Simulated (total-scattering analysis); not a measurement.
# Neighbours in liquid Cu₈₂Si₁₈

Liquid Cu₈₂Si₁₈ at 1530 K, in a periodic box of 300 atoms; classical molecular dynamics, MEAM Al-Si-Mg-Cu-Fe potential (Jelinek et al., Phys. Rev. B 85, 245102 (2012)). The density is 6.34 g/cm³. All curves are averages over 8.0 ps. How it was made: 300 atoms placed at random at 6.73 g/cm³, melted at 2280 K for 8 ps, cooled at 200 K/ps. Whether it lies above its melting point isn't tested.

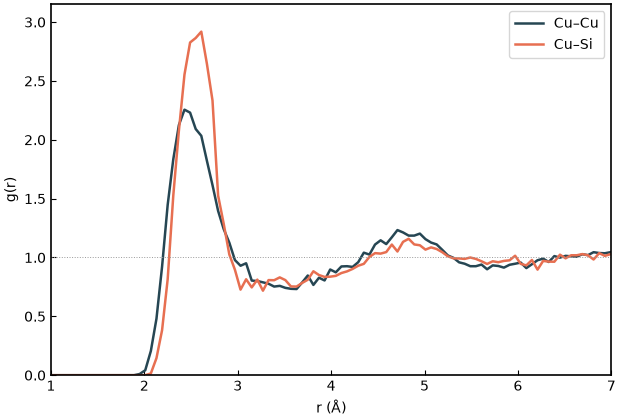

The Cu–Cu curve has its first peak at 2.43 Å and its first minimum at 3.56 Å. Counting up to there gives 9.72 Cu atoms around each Cu. g(r) doesn't fall to zero there (it stays at 0.74), so the count depends somewhat on where the shell is taken to end. Far out g(r) tends to 1, the average density: there is no long-range order. Si–Si is left out. Where g is still large at the end of a shell, the count depends much on where that end is set.

| pair a–b | first peak (Å) | end of the first shell (Å) | g there | b around a | a around b |
| --- | --- | --- | --- | --- | --- |
| Cu–Cu | 2.43 | 3.56 | 0.74 | 9.72 | 9.72 |
| Cu–Si | 2.58 | 3.24 | 0.75 | 1.87 | 8.34 |

Values given without a source come from calculations.

The run (LAMMPS, dynamics of 13428 steps in all, Cu49Si11, 300 atoms) took 53 s on 1 thread of Arm Neoverse V1, shared host.
